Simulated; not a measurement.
# CH₅ (doublet): one geometry, many settings at distance H1–H2 along a hydrogen transfer = 0.944 Å

What do other methods and options give for CH₅ (doublet) at this geometry, and how long do they take?

Computed with an electronic-structure code, Gaussian basis. Level: the settings change from run to run.

8 further runs of the same task are left out: 1 for a mislabelled method, 5 that didn't finish, 2 set aside as unsound or not needed.

### 1 The geometry

The geometry derives from fragments relaxed apart (PBE0/def2-TZVP) and kept rigid, so it is no stationary point. A hydrogen atom is moved between rigid fragments.

6 atoms, charge 0, spin multiplicity 2.

Atoms are counted from 1 here; the program's logs count them from 0.

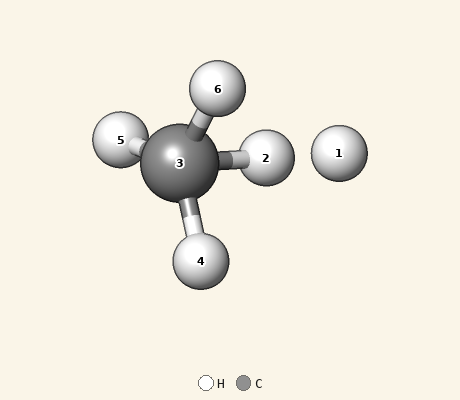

The structure; hydrogen white, carbon grey; atoms are numbered from 1 in the order of the file.

Coordinates:

```
H    -1.8784    0.0000    0.0000
H    -0.9344    0.0000    0.0000
C     0.1886    0.0000    0.0000
H     0.1886   -1.0800    0.0000
H     0.1886    0.5400    0.9353
H     0.1886    0.5400   -0.9353
```

### 2 MP2 on UHF/6-31G

Input file in.yaml:

```yaml
crystal:
  periodic: [false, false, false]
  atoms:
    - {symbol: H, position_ang: [-1.878422, 0.000000, 0.000000]}
    - {symbol: H, position_ang: [-0.934422, 0.000000, 0.000000]}
    - {symbol: C, position_ang: [0.188578, 0.000000, 0.000000]}
    - {symbol: H, position_ang: [0.188578, -1.080023, 0.000000]}
    - {symbol: H, position_ang: [0.188578, 0.540011, 0.935327]}
    - {symbol: H, position_ang: [0.188578, 0.540012, -0.935327]}
basis:
  gaussian: {orbitals: 6-31G}
magnetization: {spin_polarized: true, initial_magnetization: 1}
correlation: {method: mp2, electrons: valence}
```

Command:

```bash
> dft run in.yaml --threads 1 --pin off --events-out ev --progress --plain --max-ram 2393MiB
```

Output:

```text
Functional definition: HF
  name "HF"
  cite "Fock, Z. Phys. 61, 126 (1930) doi:10.1007/BF01340294"
  parent pbe
  exchange = exact_x
  correlation = 0
287 factors; integrals over basis functions are off by at most 4.9e-4 eV
mean field evaluation 1: about -1103.9298 eV, gradient 1.2e1 eV
mean field evaluation 2: about -1103.9270 eV, gradient 1.2e1 eV
mean field evaluation 4: about -1104.8520 eV, gradient 1.7e0 eV
mean field evaluation 8: about -1104.8882 eV, gradient 5.3e-3 eV
mean field -1104.88818211 eV, -40.6038917723 hartree, gradient 5.3e-6 eV, S^2 0.777574; 0 other end points of the search recorded, 0 dependent functions left out
1 core orbitals not correlated: weight in the atoms' cores, before any rotation towards them, 1.000 or more for the frozen orbitals, at most 0.000 for the correlated occupied ones
reference -1104.88818211 eV, -40.6038917723 hartree; 5, 4 occupied and 13, 14 virtual orbitals, 287 factors
second order -2.79865172 eV of doubles, -0.00000000 eV of singles
Total energy: -1107.68683383 eV, -40.7067403260 hartree
```

It took 0.09 s on 1 thread of Arm Neoverse V1, shared host.

From the report: ⟨S²⟩ of the determinant 0.778 (pure doublet: 0.75).

### 3 MRCISD+Q(relaxed)(1,3)/6-31G

Changes to in.yaml since step 2:

```diff
@@ -11,3 +11,4 @@
   gaussian: {orbitals: 6-31G}
-magnetization: {spin_polarized: true, initial_magnetization: 1}
-correlation: {method: mp2, electrons: valence}
+magnetization: {spin_polarized: false, initial_magnetization: 1}
+correlation: {method: fic_mrcisd_q_relaxed, electrons: outside_noble_gas, active_space: {window: {electrons: 1, orbitals: 3}, states: [{multiplicity: 2, weights: [1, 0.5, 0.5]}], root: 2}}
+scf: {lower_state_search: off}
```

The command is unchanged.

Output, cut to the lines that bear on the results:

```text
Functional definition: HF
  name "HF"
  cite "Fock, Z. Phys. 61, 126 (1930) doi:10.1007/BF01340294"
  parent pbe
[...]
441 factors; integrals over basis functions are off by at most 1.3e-7 eV
[...]
mean field -1104.67042364 eV, -40.5958892963 hartree, gradient 1.6e-6 eV, S^2 0.750000; 0 other end points of the search recorded, 0 dependent functions left out
reference -1104.67042364 eV, -40.5958892963 hartree; 6, 5 occupied and 13, 14 virtual orbitals, 441 factors
state -1104.38479105 eV, -40.5853924923 hartree
state -1096.90016064 eV, -40.3103373980 hartree
state -1094.91227080 eV, -40.2372837937 hartree
contracted CI cycle   1: correlation 0.00000000 eV, 0.0000000000 hartree, residual 1.52e1 eV
contracted CI cycle   2: correlation -3.49172382 eV, -0.1283184836 hartree, residual 2.88e0 eV
contracted CI cycle   3: correlation -3.66627059 eV, -0.1347329592 hartree, residual 7.68e-1 eV
[...]
contracted CI cycle   5: correlation -3.71897575 eV, -0.1366698382 hartree, residual 1.34e-1 eV
contracted CI cycle   6: correlation -3.71955567 eV, -0.1366911495 hartree, residual 4.97e-2 eV
contracted CI cycle   7: correlation -3.71968177 eV, -0.1366957836 hartree, residual 3.29e-2 eV
contracted CI cycle   8: correlation -3.71971611 eV, -0.1366970457 hartree, residual 1.34e-2 eV
contracted CI cycle   9: correlation -3.71972046 eV, -0.1366972057 hartree, residual 4.80e-3 eV
contracted CI cycle  10: correlation -3.71972092 eV, -0.1366972224 hartree, residual 1.51e-3 eV
contracted CI cycle  11: correlation -3.71972097 eV, -0.1366972245 hartree, residual 6.89e-4 eV
contracted CI cycle  12: correlation -3.71972099 eV, -0.1366972250 hartree, residual 3.85e-4 eV
state -1094.91227080 eV, -40.2372837937 hartree; corrected -1098.95944363 eV, -40.3860146518 hartree
Total energy: -1098.95944363 eV, -40.3860146518 hartree
Checks for a lower state left out: stability, starts, cluster_reference, orbital_swaps, neighbouring_geometries, increment
```

Run time: 0.48 s. Hardware: 1 thread of Arm Neoverse V1, shared host.

From the report: 3 determinants; active occupations (of the averaged states) 0.50, 0.25, 0.25.

### 4 BCCD(T) on ROHF/def2-mTZVP

Changes to in.yaml since step 3:

```diff
@@ -10,5 +10,5 @@
 basis:
-  gaussian: {orbitals: 6-31G}
+  gaussian: {orbitals: def2-mTZVP}
 magnetization: {spin_polarized: false, initial_magnetization: 1}
-correlation: {method: fic_mrcisd_q_relaxed, electrons: outside_noble_gas, active_space: {window: {electrons: 1, orbitals: 3}, states: [{multiplicity: 2, weights: [1, 0.5, 0.5]}], root: 2}}
-scf: {lower_state_search: off}
+correlation: {method: bccd_t, electrons: outside_noble_gas, diis_vectors: 1}
+output: {forces: true}
```

The command is unchanged.

Output, cut to the lines that bear on the results:

```text
Functional definition: HF
  name "HF"
  cite "Fock, Z. Phys. 61, 126 (1930) doi:10.1007/BF01340294"
  parent pbe
[...]
358 factors; integrals over basis functions are off by at most 1.2e-3 eV
[...]
mean field -1105.46431482 eV, -40.6250642592 hartree, gradient 1.6e-6 eV, S^2 0.750000; 0 other end points of the search recorded, 0 dependent functions left out
1 core orbitals not correlated: weight in the atoms' cores, before any rotation towards them, 1.000 or more for the frozen orbitals, at most 0.000 for the correlated occupied ones
reference -1105.46431482 eV, -40.6250642592 hartree; 5, 4 occupied and 28, 29 virtual orbitals, 358 factors
second order -4.19393201 eV of doubles, -0.10788588 eV of singles
cycle   1  -4.70663361 eV  change   -4.0e-1 eV  update   5.3e-2
[...]
cycle  17  -4.90615668 eV  change    2.5e-6 eV  update   2.1e-6
perturbative correction -0.12527657 eV, -0.0046038289 hartree
[...]
Total energy: -1110.49574806 eV, -40.8099660203 hartree
Atom 0 at    -1.878422     0.000000     0.000000 Å, force    -1.923928     0.000000     0.000000 eV/Å
Atom 1 at    -0.934422     0.000000     0.000000 Å, force    -1.557424    -0.000000     0.000000 eV/Å
Atom 2 at     0.188578     0.000000     0.000000 Å, force    -0.489235    -0.000009     0.000000 eV/Å
Atom 3 at     0.188578    -1.080023     0.000000 Å, force     1.323529    -0.192632     0.000000 eV/Å
Atom 4 at     0.188578     0.540011     0.935327 Å, force     1.323529     0.096320     0.166834 eV/Å
Atom 5 at     0.188578     0.540012    -0.935327 Å, force     1.323529     0.096320    -0.166834 eV/Å
Dipole moment:     0.061239     0.000000    -0.000000 e Å
```

It took 1.8 s on 1 thread of Arm Neoverse V1, shared host.

From the report: correlation -5.0314 eV; largest double amplitude 0.04.

### 5 The runs in one table

Where basis and cores are those of an earlier FCI/6-31G run (-1108.3645 eV), and the state is the same kind, the miss against it is given.

```csv
level,correlated,functions,energy (eV),from FCI (meV),time
MP2 on UHF/6-31G,valence,19,-1107.6868,677.7,0.09 s
"MRCISD+Q(relaxed)(1,3)/6-31G (excited root 2 of an average)",outside noble gas,19,-1098.9594,,0.48 s
BCCD(T) on ROHF/def2-mTZVP,outside noble gas,34,-1110.4957,,1.8 s
```

### 6 Summary of results

| quantity | value |
| --- | --- |
| runs | 3 |
| quickest | MP2 on UHF/6-31G, 0.09 s |
| slowest | BCCD(T) on ROHF/def2-mTZVP, 1.8 s |

In words: Total energies in different bases, with other cores or another treatment of relativity can't be set against each other. BCCD(T) on ROHF/def2-mTZVP took 20 times as long as MP2 on UHF/6-31G; the jobs differ in more than the method.
